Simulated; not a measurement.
## Molecular dynamics of CH5FNNbS

The run: molecular dynamics of CH5FNNbS, SMILES [CH3][Nb]([NH2])([F])=[S]. Method and program: RKS BLYP/def2-SVP.

The geometry comes from this level: PBE0-D4/def2-TZVP.

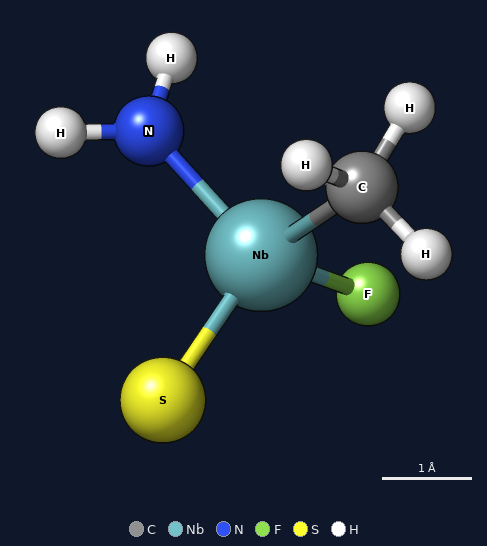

The starting structure (ball-and-stick view, seen at a tilt). Sticks mark near contacts.

## Results in brief

| quantity | value |
| --- | --- |
| outcome | finished |
| mean temperature over the second half | 435 K |
| trajectory | 30 steps, 30 fs |
| ensemble | nvt_nose_hoover |
| temperature in the input | 1000 K |
| time step | 1 fs |
| potential energy (last step) | −17705.6605 eV |
| SCF solution under orbital rotations (last step) | stable |
| largest force (length of the vector) (last step) | 2.345 eV/Å |
| dipole moment (last step) | 2.87 D |
| hardware | 4 threads of INTEL XEON PLATINUM @ 2.10GHz, 23 GiB of memory available, shared host |
| wall time | 29 s (CPU time 1.7 min) |
| peak memory | 0.49 GiB |

So short a trajectory is not equilibrated. The temperature stays far from the 1000 K of the thermostat over the second half: the run isn't equilibrated.

## Input file
```yaml
crystal:
  periodic: [false, false, false]
  atoms:
    - {symbol: C, position_ang: [-1.355047, -0.746843, -0.080246]}
    - {symbol: Nb, position_ang: [0.309408, 0.502364, -0.575940]}
    - {symbol: N, position_ang: [1.588711, 0.255216, 0.867718]}
    - {symbol: F, position_ang: [0.909226, -0.019183, -2.268798]}
    - {symbol: S, position_ang: [-0.430674, 2.504637, -0.442169]}
    - {symbol: H, position_ang: [-1.795056, -0.484799, 0.884094]}
    - {symbol: H, position_ang: [-1.028102, -1.793026, -0.050542]}
    - {symbol: H, position_ang: [-2.124457, -0.637745, -0.852301]}
    - {symbol: H, position_ang: [1.823693, 0.928317, 1.582642]}
    - {symbol: H, position_ang: [2.185398, -0.559938, 0.938441]}
basis:
  gaussian: {orbitals: def2-SVP}
hamiltonian: {xc: {name: BLYP}}
md: {timestep: 1 fs, n_steps: 30, ensemble: nvt_nose_hoover, temperature: 1000, initial_velocities: maxwell_boltzmann, seed: 665}
```

Command:
```bash
dft run in.yaml --threads 4 --pin off --events-out ev --progress --plain --max-ram 10444MiB
```

## What the program printed
```
Functional definition: BLYP
  name "BLYP"
  cite "Becke, Phys. Rev. A 38, 3098 (1988) doi:10.1103/PhysRevA.38.3098"
  cite "Lee, Yang & Parr, Phys. Rev. B 37, 785 (1988) doi:10.1103/PhysRevB.37.785"
  parameter beta = 0.0042
  parameter a = 0.04918
  parameter b = 0.132
  parameter c = 0.2533
  parameter d = 0.349
  exchange = b88_x(beta = beta)
  correlation = lyp_c(a = a, b = b, c = c, d = d)
1250 factors; their error is unknown
mean field evaluation 1: about -17687.6612 eV, gradient 9.3e1 eV
mean field evaluation 2: about -17586.9412 eV, gradient 2.1e2 eV
mean field evaluation 4: about -17697.0839 eV, gradient 6.0e1 eV
mean field evaluation 8: about -17706.3692 eV, gradient 1.7e0 eV
mean field evaluation 16: about -17706.3160 eV, gradient 1.0e-2 eV
mean field -17706.31602965 eV, -650.6951123174 hartree, gradient 1.9e-5 eV, S^2 0.000000; 0 other end points of the search recorded, 0 dependent functions left out
the calculation of the forces begins
reference -17706.31647378 eV, -650.6951286389 hartree; 28, 28 occupied and 88, 88 virtual orbitals, 1250 factors
md step     0: t =     0.00 fs  T =  1000.0 K  F+E_penalty+E_count = -17706.31602965 eV  E_kin = 1.034080 eV  conserved = -17705.28194965 eV  (34 SCF iters)
these checks for a lower state are left out or cut short: starts, cluster_reference, orbital_swaps, neighbouring_geometries, increment
1250 factors; their error is unknown
mean field -17706.27862112 eV, -650.6937375794 hartree, gradient 2.6e-5 eV, S^2 0.000000; 0 other end points of the search recorded, 0 dependent functions left out
the calculation of the forces begins
reference -17706.27906517 eV, -650.6937538981 hartree; 28, 28 occupied and 88, 88 virtual orbitals, 1250 factors
md step     1: t =     1.00 fs  T =   967.4 K  F+E_penalty+E_count = -17706.27862112 eV  E_kin = 1.000361 eV  conserved = -17705.27826139 eV  (34 SCF iters)
[... from here on the SCF iterations and repeated set-up lines of each step are left out, up to the last step ...]
md step     2: t =     2.00 fs  T =   904.1 K  F+E_penalty+E_count = -17706.21199947 eV  E_kin = 0.934923 eV  conserved = -17705.27708490 eV  (34 SCF iters)
md step     3: t =     3.00 fs  T =   832.8 K  F+E_penalty+E_count = -17706.13878325 eV  E_kin = 0.861190 eV  conserved = -17705.27762645 eV  (36 SCF iters)
md step     4: t =     4.00 fs  T =   755.6 K  F+E_penalty+E_count = -17706.05787680 eV  E_kin = 0.781337 eV  conserved = -17705.27662293 eV  (36 SCF iters)
md step     5: t =     5.00 fs  T =   687.8 K  F+E_penalty+E_count = -17705.98601432 eV  E_kin = 0.711234 eV  conserved = -17705.27494423 eV  (36 SCF iters)
md step     6: t =     6.00 fs  T =   650.7 K  F+E_penalty+E_count = -17705.94766218 eV  E_kin = 0.672826 eV  conserved = -17705.27511845 eV  (36 SCF iters)
md step     7: t =     7.00 fs  T =   642.3 K  F+E_penalty+E_count = -17705.94070321 eV  E_kin = 0.664140 eV  conserved = -17705.27700622 eV  (36 SCF iters)
md step     8: t =     8.00 fs  T =   641.0 K  F+E_penalty+E_count = -17705.93967262 eV  E_kin = 0.662890 eV  conserved = -17705.27743346 eV  (36 SCF iters)
md step     9: t =     9.00 fs  T =   641.7 K  F+E_penalty+E_count = -17705.93853270 eV  E_kin = 0.663577 eV  conserved = -17705.27586106 eV  (35 SCF iters)
md step    10: t =    10.00 fs  T =   657.5 K  F+E_penalty+E_count = -17705.95522606 eV  E_kin = 0.679935 eV  conserved = -17705.27650311 eV  (35 SCF iters)
md step    11: t =    11.00 fs  T =   676.5 K  F+E_penalty+E_count = -17705.97766735 eV  E_kin = 0.699602 eV  conserved = -17705.27963972 eV  (34 SCF iters)
md step    12: t =    12.00 fs  T =   660.2 K  F+E_penalty+E_count = -17705.96128423 eV  E_kin = 0.682702 eV  conserved = -17705.28056547 eV  (35 SCF iters)
md step    13: t =    13.00 fs  T =   596.0 K  F+E_penalty+E_count = -17705.89211280 eV  E_kin = 0.616289 eV  conserved = -17705.27823575 eV  (35 SCF iters)
md step    14: t =    14.00 fs  T =   512.8 K  F+E_penalty+E_count = -17705.80325264 eV  E_kin = 0.530275 eV  conserved = -17705.27581434 eV  (35 SCF iters)
md step    15: t =    15.00 fs  T =   446.3 K  F+E_penalty+E_count = -17705.73288119 eV  E_kin = 0.461527 eV  conserved = -17705.27460740 eV  (35 SCF iters)
md step    16: t =    16.00 fs  T =   414.5 K  F+E_penalty+E_count = -17705.69991644 eV  E_kin = 0.428585 eV  conserved = -17705.27500758 eV  (35 SCF iters)
md step    17: t =    17.00 fs  T =   408.8 K  F+E_penalty+E_count = -17705.69603646 eV  E_kin = 0.422782 eV  conserved = -17705.27738645 eV  (35 SCF iters)
md step    18: t =    18.00 fs  T =   397.6 K  F+E_penalty+E_count = -17705.68562091 eV  E_kin = 0.411106 eV  conserved = -17705.27914346 eV  (35 SCF iters)
md step    19: t =    19.00 fs  T =   365.4 K  F+E_penalty+E_count = -17705.64851362 eV  E_kin = 0.377830 eV  conserved = -17705.27582987 eV  (35 SCF iters)
md step    20: t =    20.00 fs  T =   357.7 K  F+E_penalty+E_count = -17705.63578710 eV  E_kin = 0.369864 eV  conserved = -17705.27160839 eV  (35 SCF iters)
md step    21: t =    21.00 fs  T =   418.5 K  F+E_penalty+E_count = -17705.70257978 eV  E_kin = 0.432730 eV  conserved = -17705.27616776 eV  (34 SCF iters)
md step    22: t =    22.00 fs  T =   493.5 K  F+E_penalty+E_count = -17705.78574550 eV  E_kin = 0.510319 eV  conserved = -17705.28254336 eV  (35 SCF iters)
md step    23: t =    23.00 fs  T =   506.1 K  F+E_penalty+E_count = -17705.79577738 eV  E_kin = 0.523340 eV  conserved = -17705.28048335 eV  (35 SCF iters)
md step    24: t =    24.00 fs  T =   472.9 K  F+E_penalty+E_count = -17705.75549356 eV  E_kin = 0.489031 eV  conserved = -17705.27547140 eV  (34 SCF iters)
md step    25: t =    25.00 fs  T =   454.6 K  F+E_penalty+E_count = -17705.73486977 eV  E_kin = 0.470122 eV  conserved = -17705.27472147 eV  (36 SCF iters)
md step    26: t =    26.00 fs  T =   466.3 K  F+E_penalty+E_count = -17705.74813485 eV  E_kin = 0.482204 eV  conserved = -17705.27691661 eV  (36 SCF iters)
md step    27: t =    27.00 fs  T =   479.5 K  F+E_penalty+E_count = -17705.76276245 eV  E_kin = 0.495813 eV  conserved = -17705.27903043 eV  (36 SCF iters)
md step    28: t =    28.00 fs  T =   463.7 K  F+E_penalty+E_count = -17705.74560098 eV  E_kin = 0.479516 eV  conserved = -17705.27931071 eV  (36 SCF iters)
md step    29: t =    29.00 fs  T =   419.2 K  F+E_penalty+E_count = -17705.69547163 eV  E_kin = 0.433524 eV  conserved = -17705.27629667 eV  (36 SCF iters)
these checks for a lower state are left out or cut short: starts, cluster_reference, orbital_swaps, neighbouring_geometries, increment
1250 factors; their error is unknown
mean field evaluation 256: about -17705.6600 eV, gradient 9.7e-6 eV
mean field -17705.66003148 eV, -650.6710048295 hartree, gradient 9.7e-6 eV, S^2 0.000000; 0 other end points of the search recorded, 0 dependent functions left out
the calculation of the forces begins
reference -17705.66047533 eV, -650.6710211406 hartree; 28, 28 occupied and 88, 88 virtual orbitals, 1250 factors
1250 factors; their error is unknown
mean field -17705.66003148 eV, -650.6710048295 hartree, gradient 3.0e-5 eV, S^2 0.000000; 1 other end points of the search recorded, 0 dependent functions left out
the calculation of the forces begins
reference -17705.66047533 eV, -650.6710211406 hartree; 28, 28 occupied and 88, 88 virtual orbitals, 1250 factors
md step    30: t =    30.00 fs  T =   389.2 K  F+E_penalty+E_count = -17705.66003148 eV  E_kin = 0.402444 eV  conserved = -17705.27301649 eV  (36 SCF iters)
```

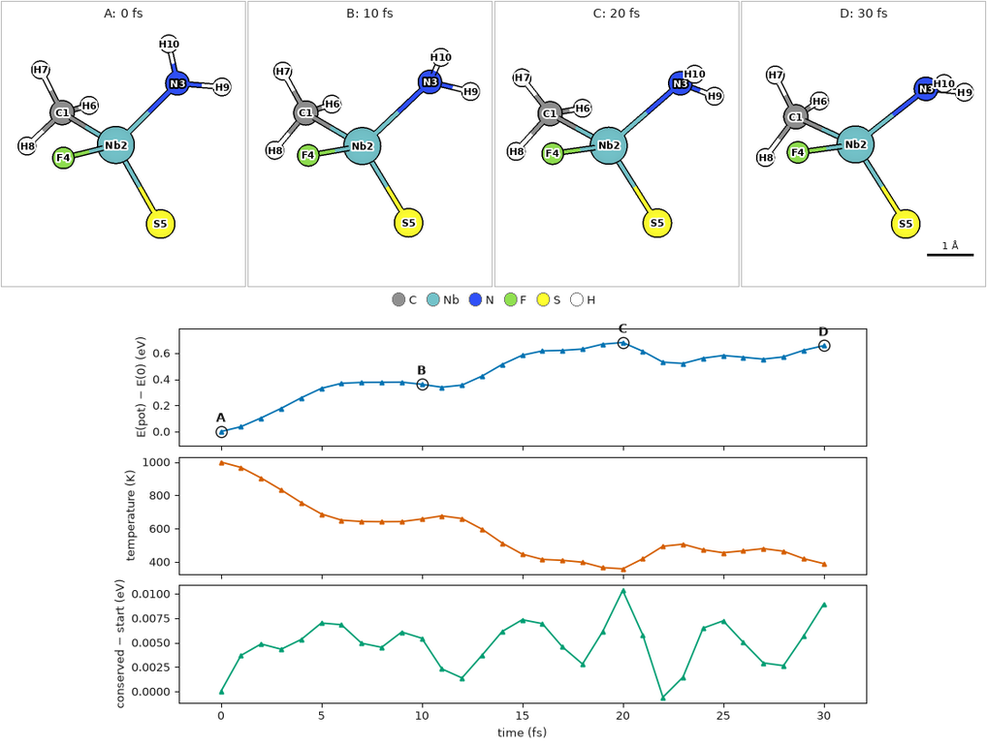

Frames of the molecular dynamics (ball-and-stick, seen at an oblique angle) above the curves, on which the letters mark them. The trajectory kept here has 31 frames over 30 fs. The temperature starts at 1000 K, ranges from 358 to 1000 K and averages 435 K over the second half. The potential energy ends 0.656 eV above its first value. The conserved quantity stays within 0.011 eV. After an unweighted best fit of the last frame on the first, the root-mean-square displacement is 0.40 Å, and H10 has moved furthest (0.98 Å).

```
Total energy: -17705.66047533 eV, -650.6710211406 hartree
Atom 0 at    -1.515966    -0.747662    -0.230572 Å, force    -0.808058     1.828455     1.225187 eV/Å
Atom 1 at     0.321169     0.476309    -0.592882 Å, force    -0.598089     0.901702     0.408760 eV/Å
Atom 2 at     1.677068     0.422565     0.892102 Å, force    -1.295096    -0.492006    -0.546863 eV/Å
Atom 3 at     0.908160    -0.195102    -2.295226 Å, force    -0.150439     0.598638     0.578651 eV/Å
Atom 4 at    -0.432620     2.573170    -0.317058 Å, force     0.243027    -1.283079    -0.641584 eV/Å
Atom 5 at    -1.995011    -0.681907     0.820767 Å, force     0.479720     0.404780    -1.099744 eV/Å
Atom 6 at    -1.167773    -1.768315    -0.224389 Å, force     0.143360    -1.211860    -0.758777 eV/Å
Atom 7 at    -2.318522    -0.426038    -0.997764 Å, force     0.998181    -0.755629     0.715710 eV/Å
Atom 8 at     1.576884     1.010602     1.706444 Å, force    -0.730304     0.524030     0.806330 eV/Å
Atom 9 at     2.653517     0.540157     0.730122 Å, force     1.717699    -0.515031    -0.687670 eV/Å
Dipole moment:     0.364590    -0.278203     0.383961 e Å
```

## Trajectory as extended XYZ (Å, eV, eV/Å), 10 of the 31 frames kept, from step=0 to step=30
```
10
Properties=species:S:1:pos:R:3:forces:R:3 step=0 time_fs=0.0 energy=-17706.31603 temperature=1000.0
C    -1.3550   -0.7468   -0.0802    0.0735   0.0356  -0.0057
Nb    0.3094    0.5024   -0.5759    0.0239  -0.4196  -0.0942
N     1.5887    0.2552    0.8677   -0.1321   0.0309   0.0178
F     0.9092   -0.0192   -2.2688    0.2464  -0.2411  -0.7423
S    -0.4307    2.5046   -0.4422   -0.3962   1.0898   0.0643
H    -1.7951   -0.4848    0.8841   -0.2563   0.1078   0.4886
H    -1.0281   -1.7930   -0.0505    0.1444  -0.5214   0.0166
H    -2.1245   -0.6377   -0.8523   -0.3926   0.0430  -0.3740
H     1.8237    0.9283    1.5826    0.2292   0.4507   0.5593
H     2.1854   -0.5599    0.9384    0.4598  -0.5758   0.0696
10
Properties=species:S:1:pos:R:3:forces:R:3 step=3 time_fs=3.0 energy=-17706.13878 temperature=832.8
C    -1.3685   -0.7482   -0.1067    0.5835  -1.9124   0.8501
Nb    0.3052    0.5064   -0.5835    0.7948  -1.1999   0.7406
N     1.6099    0.2650    0.8876    0.9196  -0.4078   0.3724
F     0.9075   -0.0400   -2.2632    0.2291  -0.1512  -0.8129
S    -0.4242    2.4986   -0.4281   -0.5827   1.4058   0.0276
H    -1.8306   -0.5514    0.8621   -0.1795   0.4857   0.6547
H    -1.0827   -1.8879    0.0270   -0.3539   1.5878  -0.7714
H    -2.1647   -0.5640   -0.8297   -0.3974  -0.2794  -0.6693
H     1.8111    0.9436    1.6268   -0.3081   0.4458   0.1181
H     2.4130   -0.3992    0.9979   -0.7053   0.0257  -0.5099
10
Properties=species:S:1:pos:R:3:forces:R:3 step=7 time_fs=7.0 energy=-17705.94070 temperature=642.3
C    -1.3845   -0.7672   -0.1321   -1.8422   0.7955   1.1648
Nb    0.3007    0.5101   -0.5924    1.4557  -1.8505   1.5560
N     1.6476    0.2758    0.9185    1.1158   0.5631   0.6003
F     0.9067   -0.0688   -2.2614    0.1812  -0.0008  -0.7335
S    -0.4180    2.4966   -0.4093   -0.7121   1.5775  -0.0385
H    -1.8861   -0.5789    0.8865    0.5480   0.4500  -0.7649
H    -1.1909   -1.8398    0.0289    0.2537  -0.4424  -0.8286
H    -2.2407   -0.5105   -0.8612    0.9307  -0.6788   0.4385
H     1.7505    1.0012    1.6812   -0.5610  -0.4360  -0.7551
H     2.6074   -0.1835    1.0090   -1.3698   0.0225  -0.6391
10
Properties=species:S:1:pos:R:3:forces:R:3 step=10 time_fs=10.0 energy=-17705.95523 temperature=657.5
C    -1.4090   -0.7775   -0.1416   -0.8466   1.9493   0.7274
Nb    0.2989    0.5109   -0.5974    1.7347  -2.1414   1.8404
N     1.6829    0.2871    0.9455   -2.1529   0.7051  -1.2596
F     0.9072   -0.0904   -2.2640    0.1102   0.1393  -0.5385
S    -0.4156    2.4999   -0.3953   -0.7113   1.4661  -0.0804
H    -1.8828   -0.5544    0.8483    0.2298   0.3767  -0.0584
H    -1.2541   -1.8239   -0.0524    0.5939  -1.7718  -0.4303
H    -2.2245   -0.5316   -0.8578    0.1123  -0.2179  -0.2346
H     1.6513    1.0140    1.6598   -0.2139   0.3609   0.3330
H     2.6344   -0.0196    0.9548    1.1437  -0.8662  -0.2989
10
Properties=species:S:1:pos:R:3:forces:R:3 step=13 time_fs=13.0 energy=-17705.89211 temperature=596.0
C    -1.4388   -0.7769   -0.1460    1.2648  -1.2699  -0.0778
Nb    0.2987    0.5097   -0.6008    1.7989  -2.1861   1.8017
N     1.7077    0.3023    0.9656   -1.3174   0.2870  -1.6984
F     0.9081   -0.1114   -2.2691    0.0338   0.2738  -0.3079
S    -0.4151    2.5072   -0.3815   -0.6485   1.2038  -0.1353
H    -1.8619   -0.4981    0.8089   -0.3230   0.1389   0.9720
H    -1.2723   -1.9233   -0.1698    0.1503   1.3165   0.1030
H    -2.2014   -0.5705   -0.8767   -0.8377   0.3187  -0.9469
H     1.5355    1.0474    1.6561    0.4447  -0.1010   0.1148
H     2.7217    0.0858    0.8751   -0.5659   0.0184   0.1748
10
Properties=species:S:1:pos:R:3:forces:R:3 step=17 time_fs=17.0 energy=-17705.69604 temperature=408.8
C    -1.4687   -0.7865   -0.1541   -0.2439   0.3254  -0.9467
Nb    0.3010    0.5049   -0.6027    1.5084  -1.7791   1.6028
N     1.7276    0.3261    0.9762   -1.5361   0.3842  -1.7931
F     0.9095   -0.1374   -2.2779   -0.0565   0.4210   0.0134
S    -0.4171    2.5219   -0.3637   -0.4541   0.6279  -0.2420
H    -1.8642   -0.4203    0.8452    0.0732  -0.7891  -0.6535
H    -1.2753   -1.9022   -0.3021    0.1118   0.8547   0.7996
H    -2.2426   -0.5876   -0.9831    0.5673   0.2153   0.8992
H     1.4488    1.0691    1.6567    0.9293  -0.4407  -0.1987
H     2.7589    0.2255    0.7987   -0.8993   0.1804   0.5190
10
Properties=species:S:1:pos:R:3:forces:R:3 step=20 time_fs=20.0 energy=-17705.63579 temperature=357.7
C    -1.4912   -0.7918   -0.1672   -0.2760   3.1827  -0.5770
Nb    0.3044    0.4994   -0.6024    1.1577  -1.1965   1.4115
N     1.7313    0.3464    0.9713   -3.2371  -0.4936  -2.1543
F     0.9104   -0.1548   -2.2845   -0.1238   0.5067   0.2420
S    -0.4201    2.5350   -0.3510   -0.2596   0.0774  -0.3389
H    -1.8661   -0.4279    0.8335   -0.0202  -0.7711  -0.5629
H    -1.2631   -1.8063   -0.3315    0.6372  -2.1026   0.4936
H    -2.2380   -0.5765   -0.9997    0.3106   0.2858   0.7533
H     1.4685    1.0485    1.6445    0.2279   0.6437   0.7973
H     2.7078    0.3485    0.7865    1.5831  -0.1325  -0.0645
10
Properties=species:S:1:pos:R:3:forces:R:3 step=23 time_fs=23.0 energy=-17705.79578 temperature=506.1
C    -1.5139   -0.7786   -0.1851    2.3265   0.0613  -0.6072
Nb    0.3088    0.4928   -0.6007    0.7583  -0.5106   1.2096
N     1.7178    0.3647    0.9536   -0.5690   0.4401  -1.2829
F     0.9106   -0.1699   -2.2901   -0.1718   0.5640   0.4062
S    -0.4238    2.5483   -0.3393   -0.0851  -0.4364  -0.4597
H    -1.8737   -0.4968    0.7858   -0.5741  -0.0746   1.0739
H    -1.2067   -1.8444   -0.3146   -0.0805   0.1673   0.4104
H    -2.2146   -0.5402   -0.9622   -0.9444   0.3881  -0.7784
H     1.5131    1.0676    1.6859    0.0356  -0.1567  -0.0398
H     2.7491    0.4605    0.7761   -0.6955  -0.4426   0.0679
10
Properties=species:S:1:pos:R:3:forces:R:3 step=27 time_fs=27.0 energy=-17705.76276 temperature=479.5
C    -1.5211   -0.7591   -0.2136    1.0126  -0.4335   0.7009
Nb    0.3158    0.4832   -0.5968    0.0008   0.3285   0.8382
N     1.6943    0.3942    0.9191    0.1883   0.9461   0.0195
F     0.9098   -0.1861   -2.2946   -0.1763   0.6039   0.5376
S    -0.4290    2.5642   -0.3256    0.1240  -0.9834  -0.5911
H    -1.9447   -0.6056    0.8239    0.1522   0.0276  -0.6344
H    -1.1502   -1.8652   -0.2498   -0.6955   1.3175  -0.3116
H    -2.2806   -0.4546   -0.9875    0.3479  -0.4870   0.3172
H     1.5715    1.0642    1.7246   -0.4399  -0.5813  -0.5791
H     2.7223    0.5458    0.7650   -0.5142  -0.7386  -0.2972
10
Properties=species:S:1:pos:R:3:forces:R:3 step=30 time_fs=30.0 energy=-17705.66003 temperature=389.2
C    -1.5160   -0.7477   -0.2306   -0.8081   1.8285   1.2252
Nb    0.3212    0.4763   -0.5929   -0.5981   0.9017   0.4088
N     1.6771    0.4226    0.8921   -1.2951  -0.4920  -0.5469
F     0.9082   -0.1951   -2.2952   -0.1504   0.5986   0.5787
S    -0.4326    2.5732   -0.3171    0.2430  -1.2831  -0.6416
H    -1.9950   -0.6819    0.8208    0.4797   0.4048  -1.0997
H    -1.1678   -1.7683   -0.2244    0.1434  -1.2119  -0.7588
H    -2.3185   -0.4260   -0.9978    0.9982  -0.7556   0.7157
H     1.5769    1.0106    1.7064   -0.7303   0.5240   0.8063
H     2.6535    0.5402    0.7301    1.7177  -0.5150  -0.6877
```

Hardware used: 4 threads of Intel Xeon Platinum 8581C. The machine was shared with other jobs. The program was a development build.
